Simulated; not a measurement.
# X-ray emission from the valence band of CsPbBr₃

CsPbBr₃ in the cubic space group Pm3̄m; a = 5.870 Å. Calculated with the PBEsol functional (a plane-wave cutoff of 420 eV and 6 × 6 × 6 k-points); the density of states was taken on 8 × 8 × 8 k-points. Each emission line was made from the density of states around the emitting atom, broadened by 0.8 eV (Gaussian, full width), by the core hole's lifetime and by 0.05 eV more for each eV of depth, for the lifetime of the hole that is left in the band, without transition matrix elements; energies count from the valence-band top, not from the core level.

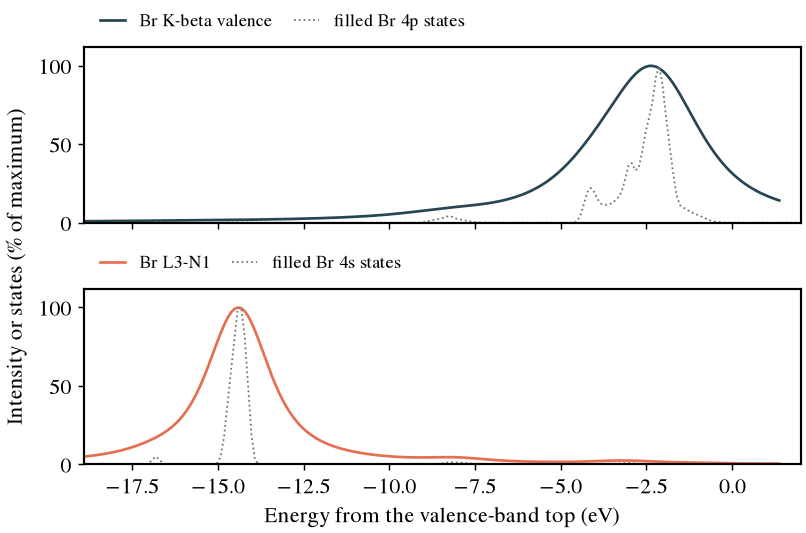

Maxima of at least 15 % of a line's height: Br K-beta valence at −2.3 eV; Br L3-N1 at −14.4 eV. Each line shows only some of the states around its own atom: Br K-beta valence the p states of Br; Br L3-N1 the s states of Br.

Spin–orbit coupling is left out. It splits the 6p states of Pb by over 1 eV, so the real states there look different.

Cost of the run (SCF, bands and DOS, PBEsol, CsPbBr3, 5 atoms, k-mesh 6×6×6, cutoff 420 eV, dense mesh 8×8×8): 5.3 s of wall time on 4 threads of AMD EPYC 9R14 (Zen 4), shared host.
